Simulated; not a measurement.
## Collinear magnetic orders of GdSe

Wanted: the moments of GdSe and the energy of each order that was tried.

Program: an electronic-structure code. Level of theory: PBEsol with U = 3.6 eV on Gd f; plane-wave spin-polarised DFT, collinear, default PAW files, self-consistent single point. Results are calculated unless marked as measured.

In doubt: couplings from runs with rigid moments are approximate, which bears on exchange couplings and what follows from them.

## 1. The structure

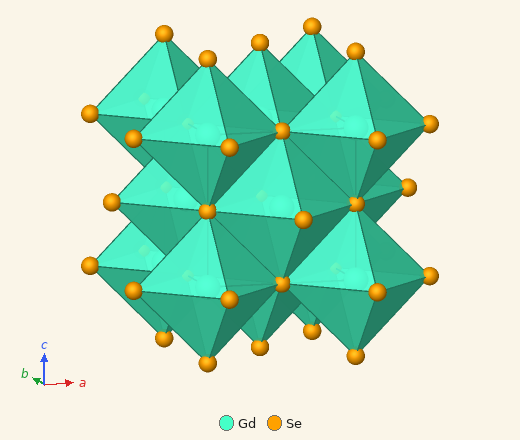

Start, viewed slightly off an axis; gadolinium teal, selenium orange. This picture shows the conventional cell, with its axes. Some periodic images of atoms are drawn too.

## 2. Run 1 (ferro +)

A self-consistent run from these starting moments shows which magnetic state they lead to.

All moments start parallel, the simplest order.

input.yaml

```yaml
crystal:
  lattice:
    - [0.0, 2.8855, 2.8855]
    - [2.8855, 0.0, 2.8855]
    - [2.8855, 2.8855, 0.0]
  atoms:
    - { symbol: Gd, position: [0.0, 0.0, 0.0], spin: 7.0 }
    - { symbol: Se, position: [0.5, 0.5, 0.5] }
magnetization:
  spin_polarized: true
kpoints:
  mp_grid: { grid: [10, 10, 10] }
hamiltonian:
  xc: pbesol
  hubbard: { sites: [{ species: Gd, l: f, u_eff: 3.6 }] }
scf:
  occupations: { method: fermi_dirac, width: 0.02 }
  lower_state_search: "off"
checkpoint:
  write: ground.run
  compress: false
  write_wavefunctions: false
  write_every: 100000
```

On the command line:

```console
$ dft run input.yaml --threads 2 --pin off --max-ram 5120MiB --backend cpu --events-out ev --progress --plain --runs-dir out
```

Numbers of over 12 decimals in the logs are rounded to 6 here.

Log:

```text
Gd: projections on atomic orbitals take those of the free atom [Kr 4d10] 4f7 5s2 5p6 5d1 6s2, of charge +0.00 (hamiltonian.pseudopotentials.projection_atoms); the dataset's partial waves leave at most 2.5e-4 of an orbital's norm unspanned inside its sphere
Se: projections on atomic orbitals take those of the free atom [Ar] 3d10 4s2 4p4, of charge +0.00 (hamiltonian.pseudopotentials.projection_atoms); the dataset's partial waves leave at most 2.3e-6 of an orbital's norm unspanned inside its sphere
Engine: dft, aarch64-unknown-linux-gnu
Pseudopotentials: kind: paw
Pseudopotential: Gd, paw, valence charge 18, recommended cutoff 420 eV (normal), Gd.paw
Pseudopotential: Se, paw, valence charge 16, recommended cutoff 420 eV (normal), Se.paw
Functional definition: PBEsol
  exchange = pbesol_x
  correlation = pbesol_c
Crystal: 2 atoms, lattice volume = 48.050 Å³
Basis set: ecut = 420 eV, 941 PW (Γ)
Bands: 25, of which v1, the nominal top of the filled ones, is band 17 counted from 1 (16 counted from 0)
Symmetry: 48 space group operations
Space group: Fm-3m (ITA 225), of the structure as read, at distance tolerance 3.6e-5 Å
Magnetic group: BNS 225.116 (UNI 1618), of the structure as read, at distance tolerance 3.6e-5 Å
k-points: 47 of 1000
Non-local potential: Gd, projectors of the file, l = 0: 3, l = 1: 2, l = 2: 2, l = 3: 3
Non-local potential: Se, projectors of the file, l = 0: 2, l = 1: 2, l = 2: 3, l = 3: 1
PAW form: soft (Blöchl's): semilocal exchange-correlation on the pseudo side does not see the compensation charge
PAW frozen core: Gd, regenerated for the run's functional, and the local potential with it (the file was generated under x = pbe(κ = 0.804, μ = 0.219515), c = pbe(β = 0.066725))
PAW frozen core: Se, regenerated for the run's functional, and the local potential with it (the file was generated under x = pbe(κ = 0.804, μ = 0.219515), c = pbe(β = 0.066725))
PAW one-centre angular grid: Gd, 590 points (default); XC on 64 Gauss nodes
PAW one-centre angular grid: Se, 590 points (default); XC on 64 Gauss nodes
Initial density: superposition of atomic densities (chi_scale 0.1, normalization cell, long waves kept (reshape's long-wave potential 0.00 eV rms))
Starting moments: Σ|m| = 7 μB on 1 of 2 sites
Initial wavefunctions: pseudopotential atomic-orbital guess
Functional: x = pbesol(κ = 0.804, μ = 0.123457), c = pbesol(β = 0.046)
SCF iter   1: F=—  HF=-14654.740226 eV  |F-HF|=—  |Δ(HF+E_count)|=         —  Δρ=2.19e-1 (↑2.19e-1 ↓1.27e-1)  dr2=1.34e1  dr2_m=1.21e1  M=6.173 μB ∫|m|=6.399 μB  β_m=1.00  ethr=3.10e-3  ⟨swp⟩=5.8  Hψ=9130  notcnv=0
preconditioner: auto → Kerker (q_TF=auto, 2.575 Å⁻¹)  [metal: Δε(μ)=0.000 eV  Ē_g=12.461 eV  σ=0.020 eV  W_gap=0.00  n_scr=14 (ndim 8)  ℏωp=25.1 eV  f_vac=0.000  D(μ)=32.23/eV (n_scr^D=1066)]
spin=Collinear: Kerker preconditioning applied to the charge; magnetization (m = ρ↑ − ρ↓) channel mixes plain (no charge-response kernel on spin).
SCF iter   2: F=—  HF=-14653.606479 eV  |F-HF|=—  |Δ(HF+E_count)|=    1.13e0  Δρ=1.21e-1 (↑7.02e-2 ↓1.21e-1)  dr2=1.68e0  dr2_m=3.75e0  M=7.077 μB ∫|m|=7.208 μB  β_m=1.00  ethr=3.10e-3  ⟨swp⟩=3.8  Hψ=5742  notcnv=0  defer=80
SCF iter   3: F=—  HF=-14652.157256 eV  |F-HF|=—  |Δ(HF+E_count)|=    1.45e0  Δρ=2.05e-2 (↑1.83e-2 ↓2.05e-2)  dr2=7.82e-1  dr2_m=4.48e-3  M=6.966 μB ∫|m|=7.091 μB  β_m=0.30  ethr=3.10e-3  ⟨swp⟩=3.0  Hψ=5294  notcnv=0  defer=63
SCF iter   4: F=—  HF=-14654.270919 eV  |F-HF|=—  |Δ(HF+E_count)|=    2.11e0  Δρ=1.55e-2 (↑1.55e-2 ↓1.49e-2)  dr2=3.73e-1  dr2_m=7.29e-3  M=6.755 μB ∫|m|=6.873 μB  β_m=0.30  ethr=2.30e-3  ⟨swp⟩=3.1  Hψ=4930  notcnv=0  defer=67
SCF iter   5: F=—  HF=-14654.990564 eV  |F-HF|=—  |Δ(HF+E_count)|=   7.20e-1  Δρ=2.17e-2 (↑8.20e-3 ↓2.17e-2)  dr2=9.98e-2  dr2_m=8.90e-2  M=7.089 μB ∫|m|=7.175 μB  β_m=1.00  ethr=1.10e-3  ⟨swp⟩=3.7  Hψ=4948  notcnv=0  defer=55
SCF iter   6: F=—  HF=-14655.273826 eV  |F-HF|=—  |Δ(HF+E_count)|=   2.83e-1  Δρ=7.14e-3 (↑6.02e-3 ↓7.14e-3)  dr2=8.49e-2  dr2_m=2.61e-4  M=7.124 μB ∫|m|=7.203 μB  β_m=1.00  ethr=2.94e-4  ⟨swp⟩=2.6  Hψ=4163  notcnv=0  defer=63
SCF iter   7: F=—  HF=-14655.514843 eV  |F-HF|=—  |Δ(HF+E_count)|=   2.41e-1  Δρ=4.02e-3 (↑4.02e-3 ↓3.92e-3)  dr2=3.14e-2  dr2_m=1.94e-5  M=7.125 μB ∫|m|=7.204 μB  β_m=0.30  ethr=2.50e-4  ⟨swp⟩=2.1  Hψ=3904  notcnv=0  defer=63
Mixer restart at iter 7: flushing history
spin-set hold released at iteration 7 (site moments contracting): the magnetisation degrees of freedom join the quasi-Newton model from the next iteration; the mixer history was flushed
SCF iter   8: F=—  HF=-14655.643991 eV  |F-HF|=—  |Δ(HF+E_count)|=   1.29e-1  Δρ=2.13e-3 (↑2.13e-3 ↓1.98e-3)  dr2=9.62e-3  dr2_m=3.51e-5  M=7.119 μB ∫|m|=7.197 μB  β_m=0.65  ethr=9.22e-5  ⟨swp⟩=2.5  Hψ=4476  notcnv=0  defer=61
SCF iter   9: F=—  HF=-14655.784889 eV  |F-HF|=—  |Δ(HF+E_count)|=   1.41e-1  Δρ=2.88e-3 (↑2.88e-3 ↓1.80e-3)  dr2=9.84e-3  dr2_m=2.32e-4  M=7.134 μB ∫|m|=7.206 μB  β_m=0.53  ethr=2.83e-5  ⟨swp⟩=3.4  Hψ=4941  notcnv=0  defer=64
SCF iter  10: F=—  HF=-14655.777723 eV  |F-HF|=—  |Δ(HF+E_count)|=   7.17e-3  Δρ=4.55e-4 (↑4.55e-4 ↓4.06e-4)  dr2=3.61e-4  dr2_m=3.19e-5  M=7.123 μB ∫|m|=7.197 μB  β_m=0.76  ethr=2.83e-5  ⟨swp⟩=3.1  Hψ=4689  notcnv=0  defer=64
SCF iter  11: F=—  HF=-14655.777632 eV  |F-HF|=—  |Δ(HF+E_count)|=   9.11e-5  Δρ=1.89e-4 (↑1.61e-4 ↓1.89e-4)  dr2=5.62e-5  dr2_m=5.30e-6  M=7.123 μB ∫|m|=7.196 μB  β_m=0.88  ethr=1.06e-6  ⟨swp⟩=2.1  Hψ=4263  notcnv=0  defer=65
SCF iter  12: F=—  HF=-14655.777638 eV  |F-HF|=—  |Δ(HF+E_count)|=   5.66e-6  Δρ=7.06e-5 (↑4.16e-5 ↓7.06e-5)  dr2=4.48e-6  dr2_m=2.43e-7  M=7.122 μB ∫|m|=7.196 μB  β_m=0.94  ethr=1.65e-7  ⟨swp⟩=2.0  Hψ=3897  notcnv=0  defer=64
SCF iter  13: F=—  HF=-14655.777637 eV  |F-HF|=—  |Δ(HF+E_count)|=   4.19e-7  Δρ=8.49e-6 (↑7.87e-6 ↓8.49e-6)  dr2=1.41e-7  dr2_m=2.18e-9  M=7.122 μB ∫|m|=7.195 μB  β_m=0.97  ethr=1.32e-8  ⟨swp⟩=2.3  Hψ=3375  notcnv=0  defer=64
SCF iter  14: F=-14655.777638 eV  HF=-14655.777638 eV  |F-HF|=6.34e-9  |Δ(HF+E_count)|=   1.10e-7  Δρ=5.59e-6 (↑3.71e-6 ↓5.59e-6)  dr2=4.72e-8  dr2_m=1.18e-9  M=7.122 μB ∫|m|=7.195 μB  ethr=2.94e-10  ⟨swp⟩=6.6  Hψ=8252  notcnv=0
SCF 1 converged in 14 iterations: F = -14655.777638 eV  dr2 = 4.72e-8
  greatest PAW one-centre occupation: 1.000 electrons in one spin orbital (limit 2), on the Se atom at site 1 (counted from 0), in its partial waves of l = 2
SCF converged after 14 iterations
Magnetization: 7.1217 μB (20.5609 up, 13.4391 down)
Absolute magnetization: 7.1927 μB (∫|ρ↑−ρ↓|, with the PAW one-centre terms)
Spin contamination: 0.0105 ħ² per cell (⟨S²⟩ above its minimum at these occupations)
Per-site moments (μB) at R_I (Å): [(7.014213, 1.19026875), (-0.033840, 1.19026875)]
Free energy (F): -14655.777638 eV
Harris-Foulkes:  -14655.777638 eV  (|F-HF|=6.34e-9)
Internal energy: -14655.776151 eV  (E = F + TS)
E sigma→0 (E₀):  -14655.776895 eV
Entropy (-TS):   -0.001486 eV (-0.743 meV/atom)
Fermi energy:    14.365921 eV
--- Per-component energies (eV) ---
  E_band       = -336.932101
  E_kinetic    = 526.323484
  E_local      = -4150.015882  (includes V_loc(G=0)·N_el)
  E_nonlocal   = -303.284177
  E_hartree    = 1921.174699
  E_xc         = -337.628441
  E_vxc        = -354.063848  (∫ρ·V_xc dr)
  E_hubbard    = 0.125777  (on-site DFT+U / exact-exchange correction)
  E_vhub       = -12.460364  (the Hubbard potential's part of the band-sum identity)
  E_paw        = -8213.440294  (= ΣΔE_a)
  E_vpaw       = 114.209189  (= ΣTr[D̂ρ^β])
  E_aug_tail   = -0.000610  (compensation charges beyond the density's cutoff)
  E_ewald      = -4100.700330
  E_core_change = 1.669621  (= ΣΔE_core)
  E_smearing   = -0.001486  (= −TS)
  E_closure    = 0.000000  (closes the sum)
  Σ components = -14655.777638   (vs F -14655.777638, Δ=0.00e0)
Occupation matrices written to <dir>
```

Elapsed: 12 s, on 2 threads of Arm Neoverse N1, shared host; peak memory 0.4 GiB; 19 s of CPU time.

Reading the cycles: dr2 is the Hartree energy of the density residual (eV), the measure of convergence; HF is the Harris–Foulkes estimate of the energy, which meets the free energy F at convergence.

Site moment by atom:

| atom | site moment (μB) |
| --- | --- |
| Gd1 | 7.01 |
| Se2 | -0.03 |

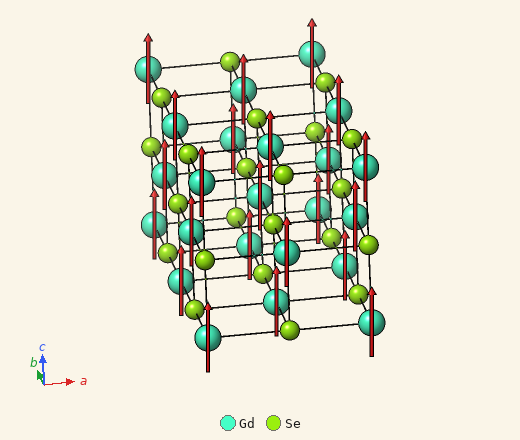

Site moment as arrows, the longest 7.01 μB. Up and down stand for the sign. Arrows give size and sign along the axis of quantisation, drawn up and down the page. 1×2×1 conventional cells are drawn. Some periodic images of atoms are drawn too.

The run ends ferromagnetic, with moments up to 7.01 μB.

## 3. Start 2: antiferro q=(0,1/2,1/2) +−

Wavevectors q are in fractions of the reciprocal vectors of the first cell as typed.

Opposed moments come next; the k mesh has the same density, so that energies compare.

The cell is doubled to 4 atoms to hold this order.

input.yaml, the sections that differ from step 2:

```yaml
crystal:
  lattice:
    - [0.0, 2.8855, 2.8855]
    - [5.771, 0.0, 5.771]
    - [5.771, 2.8855, 2.8855]
  atoms:
    - { symbol: Gd, position: [0.0, 0.0, 0.0], spin: 7.0 }
    - { symbol: Gd, position: [0.0, 0.5, 0.0], spin: -7.0 }
    - { symbol: Se, position: [0.5, 0.0, 0.5] }
    - { symbol: Se, position: [0.5, 0.5, 0.5] }
kpoints:
  mp_grid: { grid: [10, 5, 10] }
# magnetization, hamiltonian, scf, checkpoint: as in step 2
```

Log:

```text
basis.fft_grid_basis auto: the FFT boxes are laid along the combinations [[1, 0, 0], [0, 1, -1], [-1, 0, 1]] of the cell's own vectors, 4.081, 4.081 and 5.771 Å long. The dense box has 30×30×40 points. Along the cell's own vectors, as sized, it would have 30×60×48, 2.40 times as many. basis.fft_grid_basis: typed keeps the cell's own vectors: state it where this run's energies or levels are differenced outside the engine with another run's, or held beside a run that keeps those vectors.
[...]
Crystal: 4 atoms, lattice volume = 96.100 Å³
Basis set: ecut = 420 eV, 1875 PW (Γ), FFT grids on a1, a2−a3, −a1+a3
Bands: 50, of which v1, the nominal top of the filled ones, is band 34 counted from 1 (33 counted from 0)
Symmetry: 16 space group operations
[...]
k-points: 63 of 500
[...]
Starting moments: Σ|m| = 14 μB on 2 of 4 sites
Starting magnetic order: antiferromagnet; a translation exchanges its spin sublattices: spin-degenerate at every k-point
[...]
SCF iter   1: F=—  HF=-29309.740024 eV  |F-HF|=—  |Δ(HF+E_count)|=         —  Δρ=1.82e-1 (↑1.82e-1 ↓1.82e-1)  dr2=2.49e1  dr2_m=2.53e1  M=0.000 μB ∫|m|=12.843 μB  β_m=1.00  ethr=3.10e-3  ⟨swp⟩=5.0  Hψ=10213  notcnv=0  defer=36
[...]
SCF iter  14: F=-29311.567067 eV  HF=-29311.567067 eV  |F-HF|=2.59e-8  |Δ(HF+E_count)|=   9.33e-8  Δρ=4.67e-6 (↑4.67e-6 ↓4.67e-6)  dr2=9.15e-8  dr2_m=1.91e-9  M=0.000 μB ∫|m|=14.359 μB  ethr=1.47e-10  ⟨swp⟩=10.8  Hψ=13197  notcnv=0
SCF 1 converged in 14 iterations: F = -29311.567067 eV  dr2 = 9.15e-8
[...]
SCF converged after 14 iterations
Magnetization: 0.0000 μB (34.0000 up, 34.0000 down)
Absolute magnetization: 14.3581 μB (∫|ρ↑−ρ↓|, with the PAW one-centre terms)
[...]
Per-site moments (μB) at R_I (Å): [(7.017136, 1.190269), (-7.017136, 1.19026875), (0.011751, 1.19026875), (-0.011751, 1.190269)]
Free energy (F): -29311.567067 eV
[...]
Internal energy: -29311.563069 eV  (E = F + TS)
E sigma→0 (E₀):  -29311.565068 eV
Entropy (-TS):   -0.003998 eV (-1.000 meV/atom)
Fermi energy:    14.358606 eV
[...]
Occupation matrices written to <dir>
```

Elapsed: 36 s, on 2 threads; peak memory 0.73 GiB; 63 s of CPU time.

Site moment by atom:

| atom | site moment (μB) |
| --- | --- |
| Gd1 | 7.02 |
| Gd2 | -7.02 |
| Se3 | 0.01 |
| Se4 | -0.01 |

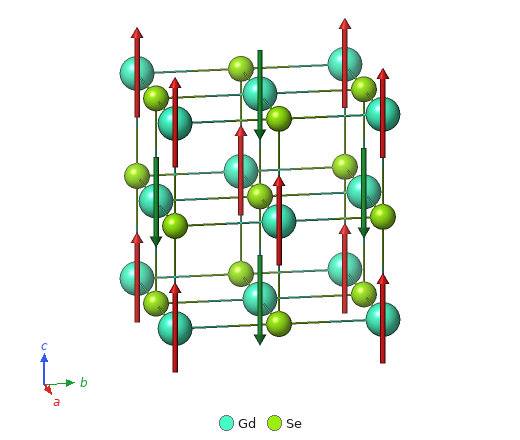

Site moment as arrows, the longest 7.02 μB. Up and down stand for the sign. Arrows give size and sign along the axis of quantisation, drawn up and down the page. The two directions have two colours. Some periodic images of atoms are drawn too.

The run ends antiferromagnetic, with moments up to 7.02 μB, 2.95 meV an atom below the first run in free energy.

## 4. Run 3 (antiferro q=(0,0,1/2) +−)

The density is converged from the given moments; the state reached depends on that start.

The cell is doubled to 4 atoms to hold this order.

This run holds the same structure in another cell (b 8.161 → 4.081 Å, c 7.068 → 8.161 Å, α 30.0 → 60.0°, β 54.7 → 60.0°).

input.yaml, the sections that differ from step 3:

```yaml
crystal:
  lattice:
    - [0.0, 2.8855, 2.8855]
    - [2.8855, 0.0, 2.8855]
    - [5.771, 5.771, 0.0]
  atoms:
    - { symbol: Gd, position: [0.0, 0.0, 0.0], spin: 7.0 }
    - { symbol: Gd, position: [0.0, 0.0, 0.5], spin: -7.0 }
    - { symbol: Se, position: [0.5, 0.5, 0.25] }
    - { symbol: Se, position: [0.5, 0.5, 0.75] }
kpoints:
  mp_grid: { grid: [10, 10, 5] }
# magnetization, hamiltonian, scf, checkpoint: as in step 3
```

Log:

```text
[...]
Crystal: 4 atoms, lattice volume = 96.100 Å³
Basis set: ecut = 420 eV, 1901 PW (Γ)
Bands: 50, of which v1, the nominal top of the filled ones, is band 34 counted from 1 (33 counted from 0)
Symmetry: 12 space group operations
[...]
k-points: 58 of 500
[...]
Starting moments: Σ|m| = 14 μB on 2 of 4 sites
[...]
Per-site moments (μB) at R_I (Å): [(7.064223, 1.190269), (-7.064223, 1.19026875), (-5.825992649416895e-18, 1.19026875), (-1.5464895017930774e-17, 1.190269)]
Free energy (F): -29311.616851 eV
[...]
Internal energy: -29311.612820 eV  (E = F + TS)
E sigma→0 (E₀):  -29311.614836 eV
Entropy (-TS):   -0.004031 eV (-1.008 meV/atom)
Fermi energy:    14.322191 eV
[...]
Occupation matrices written to <dir>
[key lines of the parts left out:]
SCF converged after 15 iterations
Magnetization: 0.0000 μB (34.0000 up, 34.0000 down)
```

The job ended after 39 s (2 threads; peak memory 0.73 GiB; 63 s of CPU time).

Site moment by atom:

| atom | site moment (μB) |
| --- | --- |
| Gd1 | 7.06 |
| Gd2 | -7.06 |
| Se3 | 0.00 |
| Se4 | 0.00 |

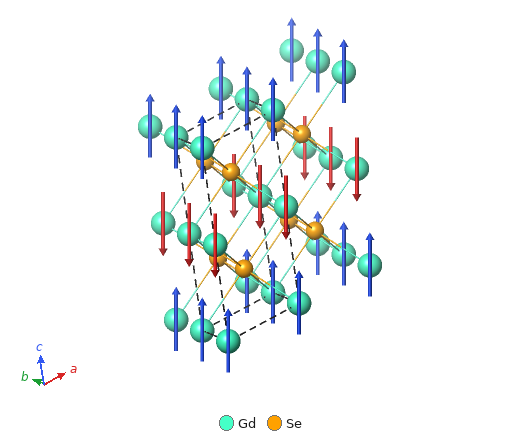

Site moment as arrows, the longest 7.06 μB. Up and down stand for the sign. Arrows give size and sign along the axis of quantisation, drawn up and down the page. The two directions have two colours. Bonds to atoms that aren't drawn are left out. 2×2×1 cells are drawn. Some periodic images of atoms are drawn too.

The run ends antiferromagnetic, with moments up to 7.06 μB, 15.4 meV an atom below the first run in free energy.

## 5. Ranking

Lowest of the starts tried; no proof of the ground state. Ranking, by row:

| typed order | final state | order kept | energy over the lowest (meV an atom) | energy (meV a magnetic atom) | largest moment (μB) | net moment (μB a cell) | atoms |
| --- | --- | --- | --- | --- | --- | --- | --- |
| antiferro q=(0,0,1/2) +- | antiferromagnetic | yes | 0 | 0 | 7.064 | 0 | 4 |
| antiferro q=(0,1/2,1/2) +- | antiferromagnetic | yes | 12.45 | 24.89 | 7.017 | 0 | 4 |
| ferro + | ferromagnetic | yes | 15.39 | 30.79 | 7.014 | 7.122 | 2 |

## 6. Against a Heisenberg model

Couplings from a run on the lowest state (rigid moments), the nearest shells, then any above a tenth of the largest J:

| pair | distance (Å) | mean J (meV) | range within the shell (meV) |
| --- | --- | --- | --- |
| Gd–Gd | 4.08 | -0.948 | 0.021 |
| Gd–Gd | 5.77 | -1.81 | 0 |
| Gd–Gd | 7.07 | 0.399 | 0.17 |
| Gd–Gd | 8.16 | 0.0545 | 0.045 |
| Gd–Gd | 9.12 | 0.231 | 0.0097 |
| Gd–Gd | 10.00 | 0.0131 | 0.046 |

With E = −Σ J e·e over ordered pairs, summed pair by pair out to 10.80 Å, the orders cost (meV a magnetic atom):

```csv
typed order,self-consistent,from the couplings
"antiferro q=(0,0,1/2) +-",0.0,0.0
"antiferro q=(0,1/2,1/2) +-",24.9,23.0
ferro +,30.8,20.2
```

## 7. Summary of results

- lowest state found: antiferromagnetic (typed antiferro q=(0,0,1/2) +−)
- largest site moment in that state: 7.06 μB
- net moment a cell in that state: 0 μB
- next state: antiferromagnetic, 24.9 meV a magnetic atom higher

In words: Of the runs that finished, the antiferromagnetic state from the start «antiferro q=(0,0,1/2) +−» lies lowest, with moments up to 7.06 μB, 25 meV a magnetic atom below the next, another antiferromagnetic state. The moments on Gd change by no more than 1 % between the orders, so they keep their size. The couplings rank the orders otherwise than the self-consistent runs; why was not tested.

To bear in mind: Only free energies at a smearing of 0.02 eV are compared; with states at the Fermi level the differences shift at zero width. Only 3 distinct collinear end states were compared; further patterns, canted and longer-period orders are not in the ranking. The cell is a database entry; whether it is the phase that this substance takes at low temperature was not checked, so the results belong to this structure alone. The program's own search for lower states was off in the run that this rests on. The 4f shell is half filled, so it carries no orbital moment to first order.

[Logs and program files are shortened in this print: banners, set-up blocks, solver, clock and traceback lines can be left out without a mark of their own.]

[Logs are printed without paths, hosts, clocks, repeated set-up lines and the standing remarks that a program may print on its own settings, such as how far it seeks lower states.]

[Hosts, paths, dates, database ids (printed as entryN), source tags and the programs' standing remarks are cut or masked in the printed files.]

[Where a cell is said to come from a database of computed structures, the database is the Materials Project.]
